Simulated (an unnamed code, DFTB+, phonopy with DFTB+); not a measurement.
# YTl (Pm-3m): a ladder of cost for phonons

Wanted: phonons of YTl (Pm-3m) from tight binding beside DFT, with their cost.

Program: the unnamed code. Level of theory: DFT PBEsol, scalar-relativistic, plane waves, PAW (first level). Results are calculated unless marked as measured.

## Step 1: The structure

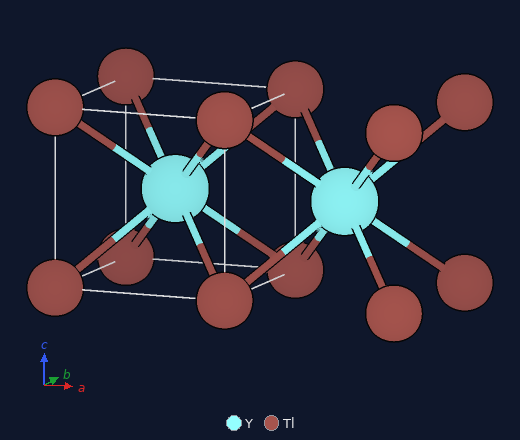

Start, viewed slightly off an axis; yttrium light teal, thallium brown. 2×1×1 cells are drawn. Some periodic images of atoms are drawn too.

## Step 2: A probe with smearing

A cheap run with smearing and empty bands tells whether the crystal has a gap, which sets the smearing width and the k meshes later on.

Input file input.yaml:

```yaml
crystal:
  lattice:
    - [3.751, 0.0, 0.0]
    - [0.0, 3.751, 0.0]
    - [0.0, 0.0, 3.751]
  atoms:
    - { symbol: "Y", position: [0.5, 0.5, 0.5] }
    - { symbol: Tl, position: [0.0, 0.0, 0.0] }
kpoints:
  mp_grid: { grid: [6, 6, 6] }
hamiltonian:
  xc: pbesol
scf:
  occupations: { method: gaussian, width: 0.1 }
output:
  forces: true
  stress: true
  eigenvalues: true
```

Started as:

```console
$ dft run input.yaml --threads 2 --pin off --max-ram 5120MiB --backend cpu --events-out ev --progress --plain --runs-dir out
```

Numbers of over 12 decimals in the logs are rounded to 6 here.

The program printed:

```text
Engine: dft, x86_64-unknown-linux-gnu
Pseudopotentials: kind: paw
Pseudopotential: Y, paw, valence charge 11, recommended cutoff 420 eV (normal), Y.paw
Pseudopotential: Tl, paw, valence charge 13, recommended cutoff 420 eV (normal), Tl.paw
Functional definition: PBEsol
  exchange = pbesol_x
  correlation = pbesol_c
Crystal: 2 atoms, lattice volume = 52.777 Å³
Basis set: ecut = 420 eV, 1021 PW (Γ), exchange–correlation on 54×54×54 points (8 copies of the dense FFT grid, shifted against one another)
Bands: 16, of which v1, the nominal top of the filled ones, is band 12 counted from 1 (11 counted from 0)
Symmetry: 48 space group operations
Space group: Pm-3m (ITA 221), of the structure as read, at distance tolerance 3.8e-5 Å
k-points: 20 of 216
Non-local potential: Y, projectors of the file, l = 0: 3, l = 1: 2, l = 2: 2, l = 3: 1
Non-local potential: Tl, projectors of the file, l = 0: 2, l = 1: 2, l = 2: 2, l = 3: 1
[...]
E_ewald      = -2019.578027
  E_core_change = 0.187038  (= ΣΔE_core)
  E_smearing   = -0.009889  (= −TS)
  E_closure    = 0.000000  (closes the sum)
  Σ components = -15091.646228   (vs F -15091.646228, Δ=0.00e0)
--- Forces (eV/Å), atoms counted from 1 ---
  atom   1  Y      0.00000000     0.00000000     0.00000000
  atom   2  Tl     0.00000000    -0.00000000    -0.00000000
  max |Σ_I F_I| component: 2.53e-29 eV/Å
--- Stress (GPa, compression-positive) ---
       -0.488132       0.000000       0.000000
        0.000000      -0.488132       0.000000
        0.000000       0.000000      -0.488132
  P = ⅓ Tr σ = -0.4881 GPa (-4.881 kbar)
--- Band table (eV; the first three rows and the last of 20) ---
  k-point 0: bands = [... 8 lower, 0.5163, 2.9213, 11.8186, 11.8186, 15.0437, 15.0437, 15.0437, 15.4755]
  k-point 1: bands = [... 8 lower, 0.5217, 3.2699, 11.2211, 11.8497, 13.8262, 13.8262, 14.1970, 15.4467]
  k-point 2: bands = [... 8 lower, 0.5324, 4.2270, 9.1553, 11.9161, 12.8872, 12.8872, 15.1383, 15.3894]
  k-point 19: bands = [... 8 lower, 0.7494, 7.6391, 9.4301, 9.4301, 9.4301, 16.2007, 16.2007, 16.2007]
[key lines of the parts left out:]
SCF converged after 6 iterations
Free energy (F): -15091.646228 eV
Fermi energy:    11.890935 eV
```

Wall time 0.33 s (2 threads of AMD EPYC 9R45, shared host); peak memory 0.37 GiB; 0.55 s of CPU time.

Worked out from the results:

| Item | Value |
| --- | --- |
| pressure | -0.4881 GPa |
| volume per atom | 26.39 Å³ |
| gap on the k-mesh | 0 eV |

No gap opens on this mesh, so smearing is kept; the start stands at -0.49 GPa.

## Step 3: Relaxation

Harmonic phonons need atoms free of forces, and the cell at zero pressure is wanted, so the reference level first brings cell and atoms to rest.

input.yaml, the sections that differ from step 2:

```yaml
kpoints:
  mp_grid: { grid: [10, 10, 10] }
relax:
  adjacent_minimum: "off"
  f_tol: 0.005
  max_steps: 80
  cell: { stress_tol: 0.05 }
# crystal, hamiltonian, scf, output: as in step 2
```

The program printed:

```text
[...]
Crystal: 2 atoms, lattice volume = 52.777 Å³
Basis set: ecut = 420 eV, 1021 PW (Γ), exchange–correlation on 54×54×54 points (8 copies of the dense FFT grid, shifted against one another)
Bands: 16, of which v1, the nominal top of the filled ones, is band 12 counted from 1 (11 counted from 0)
Symmetry: 48 space group operations
[...]
k-points: 56 of 1000
[...]
SCF iter   1: F=—  HF=-15091.677832 eV  |F-HF|=—  |Δ(HF+E_count)|=         —  Δρ=2.86e-3  dr2=7.27e-3  ethr=1.77e-3  ⟨swp⟩=5.2  Hψ=4007  notcnv=0
[...]
SCF iter   6: F=-15091.674897 eV  HF=-15091.674897 eV  |F-HF|=3.00e-10  |Δ(HF+E_count)|=   3.80e-8  Δρ=3.60e-6  dr2=5.80e-9  ethr=4.17e-10  ⟨swp⟩=4.6  Hψ=2989  notcnv=0
SCF 1 converged in 6 iterations: F = -15091.674897 eV  dr2 = 5.80e-9
[...]
relax step   1: F+E_penalty+E_count = -15091.67489652 eV  Δ(F+E_penalty+E_count) = +0.000e0 eV  max|allowed force component| = 2.630e-30 eV/Å  Δτ_max = 0.0000 Å  P = -0.624 GPa  Ω = 52.777 Å³  (6 SCF iters, dr2 threshold 1.00e-7 eV, accepted)
[...]
relax step   2: F+E_penalty+E_count = -15091.67592723 eV  Δ(F+E_penalty+E_count) = -1.031e-3 eV  max|allowed force component| = 9.203e-31 eV/Å  Δτ_max = 0.0000 Å  P = +0.257 GPa  Ω = 52.013 Å³  energy of the carried Pulay correction = +1.312e-4 eV  (5 SCF iters, dr2 threshold 2.00e-7 eV, accepted)
[...]
relax step   4: F+E_penalty+E_count = -15091.67596995 eV  Δ(F+E_penalty+E_count) = +9.254e-5 eV  max|allowed force component| = 1.055e-29 eV/Å  Δτ_max = 0.0000 Å  P = -0.004 GPa  Ω = 52.234 Å³  stress off target by 4.09e-3 GPa  SCF on the basis re-selected at this cell (its energy is not comparable with the rows above)  (4 SCF iters)
basis re-selected at this cell: Δ(F+E_penalty+E_count) = +9.254e-5 eV, ΔP = +0.000 GPa vs the last step (what re-selecting the basis moved, of the pressure what is left beyond the Pulay correction that the steps carried, after the strain that the cell walked since its last selection, with what the two solves' SCF thresholds leave and, on support functions, any second-order correction that the steps lacked; it is no measure of the basis error at this ecutwfc). The dense FFT grid was sized anew with the basis: this SCF ran on 25×25×25 points, the steps before it on 27×27×27, so part of this shift can come from that change (see relax.cell in the input reference). [rest of the remark cut]
SCF converged after 4 iterations
Free energy (F): -15091.675970 eV
[...]
Internal energy: -15091.667549 eV  (E = F + TS)
E sigma→0 (E₀):  -15091.671759 eV
Entropy (-TS):   -0.008421 eV (-4.211 meV/atom)
Fermi energy:    12.075806 eV
[...]
--- Stress (GPa, compression-positive) ---
       -0.004091      -0.000000       0.000000
       -0.000000      -0.004091       0.000000
        0.000000       0.000000      -0.004091
  P = ⅓ Tr σ = -0.0041 GPa (-0.041 kbar)
--- Band table (eV; the first three rows and the last of 56) ---
  k-point 0: bands = [... 8 lower, 0.6545, 3.0228, 11.9622, 11.9622, 15.2259, 15.2259, 15.2259, 15.6640]
  k-point 1: bands = [... 8 lower, 0.6566, 3.1513, 11.8070, 11.9733, 14.5107, 14.5107, 14.6570, 15.6524]
  k-point 2: bands = [... 8 lower, 0.6622, 3.5278, 11.0222, 12.0033, 13.7594, 13.7594, 14.4094, 15.6221]
  k-point 55: bands = [... 8 lower, 0.8939, 7.8052, 9.5471, 9.5471, 9.5471, 16.4085, 16.4085, 16.4085]
--- Relaxed structure (3 steps of the walk, 3 accepted, 1 SCFs on fresh bases) ---
  F+E_penalty+E_count = -15091.67596995 eV   max|allowed force component| = 1.055e-29 eV/Å   (the final SCF, on the basis selected at the relaxed cell)
  cell:  # Å, volume = 52.2338 Å³
    - [3.738096, 0, 0]
    - [0, 3.738096, 0]
    - [0, 0, 3.738096]
  atoms:
    - { symbol: Y, position: [0.500000, 0.500000, 0.500000] }
    - { symbol: Tl, position: [0.0, 0, 0] }
```

It took 2 s on 2 threads; peak memory 0.44 GiB.

The steps of the relaxation:

```csv
step,energy less that of the first step (eV),largest force component (eV/Å),pressure (GPa),volume (Å³)
1,0.0000,0.0000,-0.62,52.78
2,-0.0010,0.0000,0.26,52.01
3,-0.0012,0.0000,0.00,52.23
4*,-0.0011,0.0000,0.00,52.23
```

Relaxation steps marked * repeat the geometry before them on a plane-wave basis chosen anew for their cell, so energy and pressure can jump there.

Forces are held to the 48 operations that the run works with; a distortion that breaks them can't arise in this run.

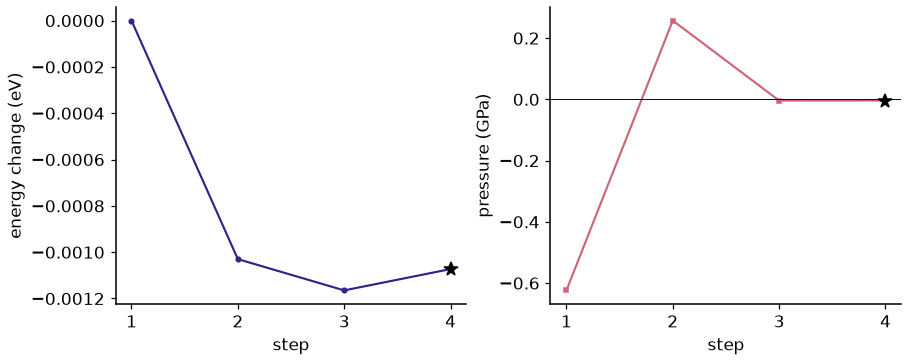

Energy and pressure along the relaxation. Stars mark steps on a basis chosen anew.

```csv
"conventional cell, symmetrised",before,after,change
a (Å),3.751,3.738,-0.3 %
b (Å),3.751,3.738,-0.3 %
c (Å),3.751,3.738,-0.3 %
volume (Å³/atom),26.39,26.12,-1.0 %
```

The relaxed structure:

```xyz
2
Lattice="3.7381 0.0000 0.0000 0.0000 3.7381 0.0000 0.0000 0.0000 3.7381" Properties=species:S:1:pos:R:3 pbc="T T T"
Y     1.8690    1.8690    1.8690
Tl    0.0000    0.0000    0.0000
```

Worked out from the results:

```yaml
pressure: -0.004091 GPa
volume_per_atom: 26.12 Å³
```

## Step 4: Tight relaxation

Linear response wants forces and stress near zero, so the relaxation is tightened. Mesh or smearing change with it, which can move the cell a little.

Input file input.yaml:

```yaml
crystal:
  lattice:
    - [3.7380960675, 0.0, 0.0]
    - [0.0, 3.7380960675, 0.0]
    - [0.0, 0.0, 3.7380960675]
  atoms:
    - { symbol: "Y", position: [0.5, 0.5, 0.5] }
    - { symbol: Tl, position: [0.0, 0.0, 0.0] }
kpoints:
  mp_grid: { grid: [12, 12, 12] }
hamiltonian:
  xc: pbesol
scf:
  occupations: { method: methfessel_paxton, width: 0.15 }
output:
  forces: true
  stress: true
  eigenvalues: true
relax:
  adjacent_minimum: "off"
  f_tol: 0.001
  max_steps: 60
  cell: { stress_tol: 0.01 }
```

The program printed:

```text
[...]
Crystal: 2 atoms, lattice volume = 52.234 Å³
Basis set: ecut = 420 eV, 1021 PW (Γ), exchange–correlation on 50×50×50 points (8 copies of the dense FFT grid, shifted against one another)
Bands: 16, of which v1, the nominal top of the filled ones, is band 12 counted from 1 (11 counted from 0)
Symmetry: 48 space group operations
[...]
k-points: 84 of 1728
[...]
SCF iter   1: F=—  HF=-15091.679673 eV  |F-HF|=—  |Δ(HF+E_count)|=         —  Δρ=3.12e-3  dr2=9.87e-3  ethr=1.77e-3  ⟨swp⟩=5.1  Hψ=5898  notcnv=0
[...]
SCF iter   5: F=-15091.675814 eV  HF=-15091.675814 eV  |F-HF|=4.03e-8  |Δ(HF+E_count)|=   3.97e-7  S|Δr|=    0.00e0  Δρ=1.75e-5  dr2=8.81e-8  ethr=4.17e-10  ⟨swp⟩=4.0  Hψ=5948  notcnv=0
SCF 1 converged in 5 iterations: F = -15091.675814 eV  dr2 = 8.81e-8
[...]
relax step   1: F+E_penalty+E_count = -15091.67581359 eV  Δ(F+E_penalty+E_count) = +0.000e0 eV  max|allowed force component| = 2.261e-29 eV/Å  Δτ_max = 0.0000 Å  P = -0.142 GPa  Ω = 52.234 Å³  (5 SCF iters, dr2 threshold 1.00e-7 eV, accepted)
[...]
relax step   2: F+E_penalty+E_count = -15091.67588667 eV  Δ(F+E_penalty+E_count) = -7.308e-5 eV  max|allowed force component| = 4.602e-31 eV/Å  Δτ_max = 0.0000 Å  P = +0.062 GPa  Ω = 52.062 Å³  energy of the carried Pulay correction = +2.969e-5 eV  (4 SCF iters, dr2 threshold 5.04e-8 eV, accepted)
[...]
relax step   4: F+E_penalty+E_count = -15091.67587340 eV  Δ(F+E_penalty+E_count) = +1.422e-5 eV  max|allowed force component| = 1.052e-29 eV/Å  Δτ_max = 0.0000 Å  P = -0.000 GPa  Ω = 52.114 Å³  stress off target by 1.96e-4 GPa  SCF on the basis re-selected at this cell (its energy is not comparable with the rows above)  (5 SCF iters)
[...]
SCF converged after 5 iterations
Stability not checked: this state was not tested for a lower state beside it, because cold or Methfessel-Paxton smearing, or corrected tetrahedra, fill the levels in a way that the test cannot read (fill_not_monotonic; see scf.lower_state_search)
Free energy (F): -15091.675873 eV
[...]
Internal energy: -15091.674160 eV  (E = F + TS)
E sigma→0 (E₀):  -15091.675445 eV
Entropy (-TS):   -0.001713 eV (-0.857 meV/atom)
Fermi energy:    12.122847 eV
[...]
--- Stress (GPa, compression-positive) ---
       -0.000196       0.000000       0.000000
        0.000000      -0.000196       0.000000
        0.000000       0.000000      -0.000196
  P = ⅓ Tr σ = -0.0002 GPa (-0.002 kbar)
--- Band table (eV; the first three rows and the last of 84) ---
  k-point 0: bands = [... 8 lower, 0.6722, 3.0405, 12.0002, 12.0002, 15.2633, 15.2633, 15.2633, 15.7159]
  k-point 1: bands = [... 8 lower, 0.6737, 3.1302, 11.9009, 12.0079, 14.6895, 14.6895, 14.8186, 15.7077]
  k-point 2: bands = [... 8 lower, 0.6778, 3.3949, 11.4046, 12.0296, 14.0328, 14.0328, 14.4228, 15.6853]
  k-point 83: bands = [... 8 lower, 0.9127, 7.8331, 9.5731, 9.5731, 9.5731, 16.4570, 16.4570, 16.4570]
--- Relaxed structure (3 steps of the walk, 3 accepted, 1 SCFs on fresh bases) ---
[...]
cell:  # Å, volume = 52.1138 Å³
    - [3.735232, 0, 0]
    - [0, 3.735232, 0.0]
    - [0, 0.0, 3.735232]
  atoms:
    - { symbol: Y, position: [0.500000, 0.5, 0.500000] }
    - { symbol: Tl, position: [0, 0, 0] }
```

The job ended after 2.7 s (2 threads; peak memory 0.45 GiB; 5 s of CPU time).

Little changed from the start: no atom moved by 0.005 Å and no cell edge by 0.1 %.

Numbers from this step:

```yaml
pressure: -1.96e-4 GPa
volume_per_atom: 26.06 Å³
```

The pressure is down to 2.0e-4 GPa, small enough for phonons.

## Step 5: Linear response in the unnamed code

Linear response needs no supercell and no finite shift, so it serves as the reference.

Input file input.yaml:

```yaml
crystal:
  lattice:
    - [3.7352322491, 0.0, 0.0]
    - [0.0, 3.7352322491, 0.0]
    - [0.0, 0.0, 3.7352322491]
  atoms:
    - { symbol: "Y", position: [0.5, 0.5, 0.5] }
    - { symbol: Tl, position: [0.0, 0.0, 0.0] }
kpoints:
  mp_grid: { grid: [12, 12, 12] }
hamiltonian:
  xc: pbesol
scf:
  occupations: { method: methfessel_paxton, width: 0.15 }
output:
  eigenvalues: true
phonons:
  method: dfpt
  qmesh: [3, 3, 3]
  temperatures: { t_max: 1000, t_step: 50 }
  qpath:
    path:
      - [[0.0, 0.0, 0.0], [0.0, 0.5, 0.0], [0.5, 0.5, 0.0], [0.0, 0.0, 0.0], [0.5, 0.5, 0.5], [0.0, 0.5, 0.0]]
      - [[0.5, 0.5, 0.5], [0.5, 0.5, 0.0]]
    npoints: 12
```

The program printed:

```text
[...]
Crystal: 2 atoms, lattice volume = 52.114 Å³
Basis set: ecut = 420 eV, 1021 PW (Γ), exchange–correlation on 50×50×50 points (8 copies of the dense FFT grid, shifted against one another)
Bands: 16, of which v1, the nominal top of the filled ones, is band 12 counted from 1 (11 counted from 0)
Symmetry: 48 space group operations
k-points: 84 of 1728
[...]
SCF iter   1: F=—  HF=-15091.679712 eV  |F-HF|=—  |Δ(HF+E_count)|=         —  Δρ=3.14e-3  dr2=1.00e-2  ethr=1.77e-3  ⟨swp⟩=5.1  Hψ=5886  notcnv=0
[...]
SCF iter   8: F=-15091.675873 eV  HF=-15091.675873 eV  |F-HF|=3.64e-12  |Δ(HF+E_count)|=  5.46e-11  S|Δr|=    0.00e0  Δρ=1.08e-7  dr2=6.24e-12  ethr=1.00e-12  ⟨swp⟩=4.0  Hψ=6133  notcnv=0
SCF 1 converged in 8 iterations: F = -15091.675873 eV  dr2 = 6.24e-12
[...]
SCF iter   3: F=-15091.675873 eV  HF=-15091.675873 eV  |F-HF|=7.28e-12  |Δ(HF+E_count)|=  5.46e-12  S|Δr|=    0.00e0  Δρ=1.21e-7  dr2=8.16e-12  ethr=1.00e-12  ⟨swp⟩=1.3  Hψ=3266  notcnv=0
SCF 2 converged in 3 iterations: F = -15091.675873 eV  dr2 = 8.16e-12
phonons: the bands overlap, so this run is a metal and interpolates without the dipole-dipole term. If the crystal is really an insulator or semiconductor, its LO-TO splitting is missing
NSCF: frozen V_eff on 84 k-points
[...]
DFPT response loops at q = (0, 0, 0) (fractional): preconditioner auto → Kerker (q_TF=auto, 2.398 Å⁻¹) (partly filled bands, converged f_vac=0.000); β = 1.00, the filter's whole step (`scf.mixing.beta` (0.50) is not read by the response loops under this deck's `scf.mixing.preconditioner`; to damp them name `kerker` or `kerker_dos`, under which they read `scf.mixing.beta`, and type it under 1.00, their step now; both keys bind the ground state too); Broyden in place of MSR1
[...]
SCF converged after 8 iterations
[...]
Free energy (F): -15091.675873 eV
[...]
Internal energy: -15091.674160 eV  (E = F + TS)
E sigma→0 (E₀):  -15091.675445 eV
Entropy (-TS):   -0.001713 eV (-0.857 meV/atom)
Fermi energy:    12.122847 eV
[...]
--- Band table (eV; the first three rows and the last of 84) ---
  k-point 0: bands = [... 8 lower, 0.6722, 3.0405, 12.0002, 12.0002, 15.2633, 15.2633, 15.2633, 15.7159]
  k-point 1: bands = [... 8 lower, 0.6737, 3.1302, 11.9009, 12.0079, 14.6895, 14.6895, 14.8186, 15.7077]
  k-point 2: bands = [... 8 lower, 0.6778, 3.3949, 11.4046, 12.0296, 14.0328, 14.0328, 14.4228, 15.6853]
  k-point 83: bands = [... 8 lower, 0.9127, 7.8331, 9.5731, 9.5731, 9.5731, 16.4570, 16.4570, 16.4570]
--- Phonons (Γ-DFPT): 2 representative perturbations + reference (Σ response iterations 5) ---
  ASR residual: 3.181e-5 → 0.000e0 eV/Å²; symmetrization residual: 1.587e-5 eV/Å²
  ASR residual per site (eV/Å²): 3.18e-5 1.59e-5
  Γ frequencies (cm⁻¹): 0.00 0.00 0.00 101.24 101.24 101.24
--- Phonons (arbitrary-q DFPT): 4 irreducible q on the 3×3×3 mesh ---
  q = [0.0000, 0.0000, 0.0000] (star 1, of the zone-centre solve; hermiticity 1.36e-5, symmetrization 6.78e-13): -0.00 -0.00 0.00 101.24 101.24 101.24
  q = [0.0000, 0.0000, 0.3333] (star 6, 4 solved perturbations in 1848 linear systems a pass and spin channel, the states on 588 of 1728 k-point pairs; hermiticity 9.19e-6, symmetrization 1.42e-11): 48.92 48.92 69.36 100.07 100.07 137.72
[...]
q = [0.3333, 0.3333, 0.3333] (star 8, 2 solved perturbations on 936 of 1728 k-point pairs; hermiticity 6.06e-6, symmetrization 4.33e-12): 57.93 57.93 59.08 136.99 136.99 145.44
  sum rule: each row above includes the acoustic sum rule's correction from the zone centre's row sums; it moved no ω² by more than (0.31 cm⁻¹)²
  mesh force constants: q→R imaginary residual 1.64e-16; ASR residual 3.181e-5 → 0.000e0 eV/Å²; symmetrization residual 7.105e-15 eV/Å²
  interpolated dispersion: 74 rows × 6 modes
  density of states and harmonic sums: on the 18×18×18 q-mesh, interpolated from the force constants of a 3×3×3 supercell (no non-analytic term)
  largest difference from the sums on the solved wave vectors: F 3.41e-2 eV, S 4.18e-5 and C_V 7.76e-6 eV/K
  zero-point energy: 0.033472 eV/cell   skipped modes (ω ≤ 0): 10, of them read as no rigid motion or as one in doubt: 7 (2.058e-2 modes/cell left out, lowest -12.22 cm⁻¹)   left out of the sums: 3.52e-3 of the cell's modes: C_V's classical limit lies that fraction below 3 k_B per atom; for a crystal, a wire or a layer, F and S can be off by more, and a phonons.interpolated_qmesh denser along its periods is the remedy for the sampling
```

Wall time 91 s (2 threads); peak memory 2.1 GiB.

Numbers from this step:

```
sum-rule residual before enforcement                               : 3.18e-5 eV/Å²
lowest frequency on the path                                       : -12.22 cm⁻¹
share of modes beyond 3i cm⁻¹ on the dense interpolated mesh       : 0.003
highest optical zone-centre mode (no LO-TO term)                   : 101.2 cm⁻¹
lowest optical zone-centre mode                                    : 101.2 cm⁻¹
lowest mode on the q mesh (acoustic ones at the zone centre apart) : 30.81 cm⁻¹
```

Frequencies (cm⁻¹) at each irreducible wavevector; negative means imaginary. Frequencies by wavevector:

```csv
q (fractions),star,mode 1,mode 2,mode 3,mode 4,mode 5,mode 6
0 0 0,1,0,0,0,101.2,101.2,101.2
0 0 0.3333,6,48.92,48.92,69.36,100.1,100.1,137.7
0 0.3333 0.3333,12,30.81,56.19,65.52,86.84,144.4,155.6
0.3333 0.3333 0.3333,8,57.93,57.93,59.08,137,137,145.4
```

No LO-TO term; unit eigenvectors of the mass-weighted matrix. Modes at Γ, with each element's share of the kinetic energy:

```csv
mode,frequency (cm⁻¹),symmetry,Y %,Tl %
1,0.0,T1u,30,70
2,0.0,T1u,30,70
3,0.0,T1u,30,70
4,101.2,T1u,70,30
5,101.2,T1u,70,30
6,101.2,T1u,70,30
```

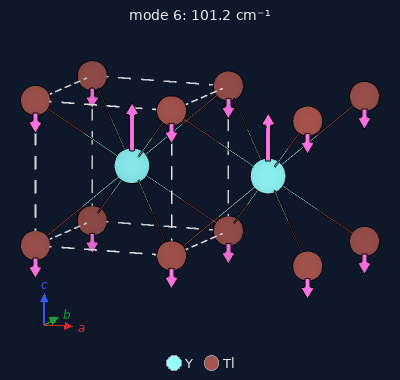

Displacement patterns of mode 6 at Γ; arrows are exaggerated. 2×1×1 cells are drawn. Some periodic images of atoms are drawn too.

The lowest mode on the 3×3×3 mesh, acoustic ones at Γ apart, lies at 31 cm⁻¹. Between the solved points the interpolation dips to 12i cm⁻¹, which a larger supercell would have to confirm.

[end of part 1 of 3]

[Host names and launcher messages were left out of these logs when they were recorded.]

[Logs are printed without paths, hosts, clocks, repeated set-up lines and the standing remarks that a program may print on its own settings, such as how far it seeks lower states.]

[Hosts, paths, dates, database ids (printed as entryN), source tags and the programs' standing remarks are cut or masked in the printed files.]
